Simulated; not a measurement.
# Band structure of WSe₂

WSe₂, hexagonal, space group P6₃/mmc (No. 194), with a = 3.290 Å and c = 12.970 Å. The bands below were calculated with the PBE functional (a plane-wave cutoff of 420 eV and 12 × 12 × 2 k-points). Dots are the computed points. Zero is the top of the valence band.

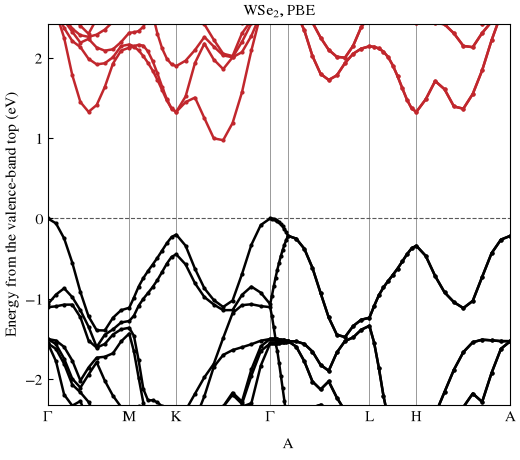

Along this path the valence-band top lies at Γ and the conduction-band bottom between K and Γ (about 50 % of the way from K). The gap between them is 0.97 eV and indirect; the smallest vertical gap is 1.53 eV, at K. Gaps from PBE tend to fall short of measured ones, often by a third or more. Spin–orbit coupling is left out; with W in the crystal it would split and shift some of these bands, gaps included.

| point | highest filled (eV) | lowest empty (eV) | difference (eV) |
| --- | --- | --- | --- |
| Γ | 0.00 | 2.64 | 2.64 |
| M | −1.11 | 2.13 | 3.24 |
| K | −0.20 | 1.33 | 1.53 |
| A | −0.22 | 2.64 | 2.86 |
| L | −1.24 | 2.14 | 3.38 |
| H | −0.34 | 1.33 | 1.67 |

Some of these levels lie outside the frame of the plot.

Measured cost: 14 s on 1 × NVIDIA H100 80GB HBM3 (shared by up to 6 runs) with 3 threads of AMD EPYC 7R13 (Zen 3), shared host (SCF and bands, PBE, WSe2, 6 atoms, k-mesh 12×12×2, cutoff 420 eV).
